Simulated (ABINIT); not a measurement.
# BaO (Fm-3m): G0W0 in ABINIT against the screening cutoff in the self-energy, part 2 of 2

Wanted: the cheapest screening cutoff in the self-energy that holds the gap of BaO (Fm-3m).

ABINIT 10.8.3; LDA and many-body steps on it, plane waves. Known limits of the many-body steps: not at the basis limit; no spin-orbit coupling; coarse k mesh.

So far. Step 2 (Screening, 4×4×4 mesh, 102 bands, screening to 176.9 eV): Local fields lower ε∞ by 10 %. On a Γ-centred mesh this coarse the value itself is usually too large, while a short band sum pulls it down. Step 5 (2.3 Ha): The gap on the mesh goes from 1.80 eV to 3.21 eV, a correction of +1.41 eV.

The database entry behind the starting cell differs from later determinations by our own check (about 0.7 % short), so it need not match the best structure at ambient conditions.

## (6) 3.2 Ha

Level of this step: G0W0 on LDA, plane waves, norm-conserving pseudopotentials (ABINIT).

The input, run.abi:

```
acell 3*1.0 Angstrom
rprim 
  -0.000000000000 2.750000000000 2.750000000000
  2.750000000000 -0.000000000000 2.750000000000
  2.750000000000 2.750000000000 -0.000000000000
ntypat 2
znucl 56 8
natom 2
typat 1 2
xred 
  0.000000000000 0.000000000000 0.000000000000
  0.500000000000 0.500000000000 0.500000000000
pp_dirpath "pseudos"
pseudos "Ba.upf, O.upf"
ecut 36
ngkpt 4 4 4
nshiftk 1
shiftk 0 0 0
kptopt 1
chksymbreak 0
istwfk *1
occopt 1
irdwfk 1
optdriver 4
nband 102
gwcalctyp 0
ecutsigx 36
symsigma 1
nkptgw 2
kptgw 
  0.5000000000 0.5000000000 0.0000000000
  0.0000000000 0.0000000000 0.0000000000
bdgw 
  6 10
  6 12
ecuteps 3.2
irdscr 1
ppmodel 1
indata_prefix "in"
outdata_prefix "out"
tmpdata_prefix "tmp"
```

Launch:

```sh
OMP_NUM_THREADS=1 mpirun -n 4 abinit run.abi > log
```

Output:

```text
.Version 10.8.3 of ABINIT. v10.8.2 released Aug 2026.

 Symmetries : space group Fm -3 m (#225); Bravais cF (face-center cubic)
[... echo of the input left out ...]
== DATASET  1 ==================================================================
-   mpi_nproc: 4, omp_nthreads: 1 (-1 if OMP is not activated)

--- !DatasetInfo
iteration_state: {dtset: 1, }
dimensions: {natom: 2, nkpt: 8, mband: 102, nsppol: 1, nspinor: 1, nspden: 1, mpw: 2914, }
cutoff_energies: {ecut:  36.0, pawecutdg:  -1.0, }
[...]
Band     E0 <VxcDFT>   SigX SigC(E0)      Z dSigC/dE  Sig(E)    E-E0       E
[...]
11  10.087 -10.115  -4.929  -4.026   0.841  -0.190  -9.139   0.976  11.062
       12  10.087 -10.115  -4.929  -4.026   0.841  -0.190  -9.139   0.976  11.062

== END DATASET(S) ==============================================================
================================================================================

 -outvars: echo values of variables after computation  --------
           etotal      0.0000000000E+00
            nband         102
             nkpt           8
          spgroup         225
 [... the other variables as echoed above ...]

 Calculation completed.
```

The job ended after 3.1 s (4 MPI ranks of Arm Neoverse V2, shared host; peak memory 0.43 GiB; 12 s of CPU time).

Numbers from this step:

| Item | Value |
| --- | --- |
| G0W0 gap on the points computed | 3.206 eV |
| starting gap on the mesh | 1.801 eV |
| k of the valence top | 0.5, 0.5, 0 |
| k of the conduction bottom | 0.5, 0.5, 0 |
| least direct G0W0 gap on the computed points | 3.206 eV |

Against the run before, the gap moves by −0.004 eV.

## (7) 4.9 Ha

run.abi, as its differences from that of step 6:

```diff
@@ -35,3 +35,3 @@
   6 12
-ecuteps 3.2
+ecuteps 4.9
 irdscr 1
```

Output:

```text
.Version 10.8.3 of ABINIT. v10.8.2 released Aug 2026.

 Symmetries : space group Fm -3 m (#225); Bravais cF (face-center cubic)
[... echo of the input left out ...]
== DATASET  1 ==================================================================
-   mpi_nproc: 4, omp_nthreads: 1 (-1 if OMP is not activated)

--- !DatasetInfo
iteration_state: {dtset: 1, }
dimensions: {natom: 2, nkpt: 8, mband: 102, nsppol: 1, nspinor: 1, nspden: 1, mpw: 2914, }
cutoff_energies: {ecut:  36.0, pawecutdg:  -1.0, }
[...]
Band     E0 <VxcDFT>   SigX SigC(E0)      Z dSigC/dE  Sig(E)    E-E0       E
[...]
11  10.087 -10.115  -4.929  -4.033   0.840  -0.191  -9.147   0.968  11.055
       12  10.087 -10.115  -4.929  -4.033   0.840  -0.191  -9.147   0.968  11.055

== END DATASET(S) ==============================================================
================================================================================

 -outvars: echo values of variables after computation  --------
           etotal      0.0000000000E+00
            nband         102
             nkpt           8
          spgroup         225
 [... the other variables as echoed above ...]

 Calculation completed.
```

Wall time 5 s (4 MPI ranks); peak memory 0.58 GiB; 20 s of CPU time.

This step gave:

- G0W0 gap on the points computed: 3.185 eV
- starting gap on the mesh: 1.801 eV
- k of the valence top: 0.5, 0.5, 0
- k of the conduction bottom: 0.5, 0.5, 0
- least direct G0W0 gap on the computed points: 3.185 eV

Against the run before, the gap moves by −0.021 eV.

## (8) 6.5 Ha

run.abi, as its differences from that of step 7:

```diff
@@ -35,3 +35,3 @@
   6 12
-ecuteps 4.9
+ecuteps 6.5
 irdscr 1
```

Output:

```text
.Version 10.8.3 of ABINIT. v10.8.2 released Aug 2026.

 Symmetries : space group Fm -3 m (#225); Bravais cF (face-center cubic)
[... echo of the input left out ...]
== DATASET  1 ==================================================================
-   mpi_nproc: 4, omp_nthreads: 1 (-1 if OMP is not activated)

--- !DatasetInfo
iteration_state: {dtset: 1, }
dimensions: {natom: 2, nkpt: 8, mband: 102, nsppol: 1, nspinor: 1, nspden: 1, mpw: 2914, }
cutoff_energies: {ecut:  36.0, pawecutdg:  -1.0, }
[...]
Band     E0 <VxcDFT>   SigX SigC(E0)      Z dSigC/dE  Sig(E)    E-E0       E
[...]
11  10.087 -10.115  -4.929  -4.039   0.839  -0.191  -9.151   0.963  11.050
       12  10.087 -10.115  -4.929  -4.039   0.839  -0.191  -9.151   0.963  11.050

== END DATASET(S) ==============================================================
================================================================================

 -outvars: echo values of variables after computation  --------
           etotal      0.0000000000E+00
            nband         102
             nkpt           8
          spgroup         225
 [... the other variables as echoed above ...]

 Calculation completed.
```

Elapsed: 9.1 s, on 4 MPI ranks; peak memory 0.84 GiB.

This step gave:

| Item | Value |
| --- | --- |
| G0W0 gap on the points computed | 3.174 eV |
| starting gap on the mesh | 1.801 eV |
| k of the valence top | 0.5, 0.5, 0 |
| k of the conduction bottom | 0.5, 0.5, 0 |
| least direct G0W0 gap on the computed points | 3.174 eV |

Against the run before, the gap moves by −0.011 eV.

## (9) Side by side

Times are wall times on 4 MPI ranks of Arm Neoverse V2, shared host, good to a factor of about two. A run's time includes the screening step that it read.

```
   run   mesh  bands  screening cutoff (eV)  DFT gap (eV)  gap on the mesh (eV)  direct (eV)  ε∞ used  time
0.7 Ha  4×4×4    102                     19         1.801                 4.238        4.238     4.34  19 s
1.3 Ha  4×4×4    102                   35.4         1.801                 3.699        3.699     4.34  19 s
2.3 Ha  4×4×4    102                   62.6         1.801                 3.210        3.210     4.34  19 s
3.2 Ha  4×4×4    102                   87.1         1.801                 3.206        3.206     4.34  19 s
4.9 Ha  4×4×4    102                  133.3         1.801                 3.185        3.185     4.34  21 s
6.5 Ha  4×4×4    102                  176.9         1.801                 3.174        3.174     4.34  25 s
```

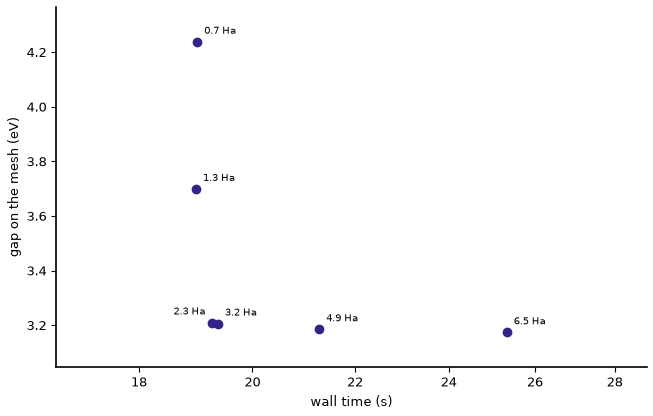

Result against wall time.

## (10) Summary of results

| Property | Result |
| --- | --- |
| 0.7 Ha | 4.238 eV |
| 1.3 Ha | 3.699 eV |
| 2.3 Ha | 3.210 eV |
| 3.2 Ha | 3.206 eV |
| 4.9 Ha | 3.185 eV |
| 6.5 Ha | 3.174 eV |
| known limits | not at the basis limit; no spin-orbit coupling; coarse k mesh |

What this shows: The setting moved: screening cutoff in the self-energy. From 0.7 Ha to 6.5 Ha the gap moves by −1.06 eV. The last step still moves it by −0.011 eV. Bands and screening cutoff are coupled, so a series along one setting does not show full convergence. Bands and cutoff are finite, so the gap is not at the basis limit. The miss can reach some tenths of an eV and take either sign; the mesh is an error of its own. In the G0W0 runs levels were corrected at 2 k points alone, so a gap called «on the mesh» is the least over those, and an edge elsewhere would be missed. The 4×4×4 mesh is coarse for this cell, which bears on the long-range parts of exchange and screening. The many-body steps are scalar-relativistic: spin-orbit coupling is not in them.

[Paths, hosts, dates, memory and timing lines, banners, echoed tables and standing remarks are left out of the program output.]

[Logs are printed without paths, hosts, clocks, repeated set-up lines and the standing remarks that a program may print on its own settings, such as how far it seeks lower states.]

[Runs of the session that timed out or met a known fault of the program may be left out.]

[Hosts, paths, dates, database ids (printed as entryN), source tags and the programs' standing remarks are cut or masked in the printed files.]

[G0W0 gaps are taken among the corrected bands and points alone; a level outside them can change the order at an edge.]

[Where the unnamed code stands beside ABINIT at settings called matched, ABINIT's density can come from a denser mesh and the files from another edition; pairs whose starting gaps differed by over 0.03 eV were left out, so agreement reads better than it is.]
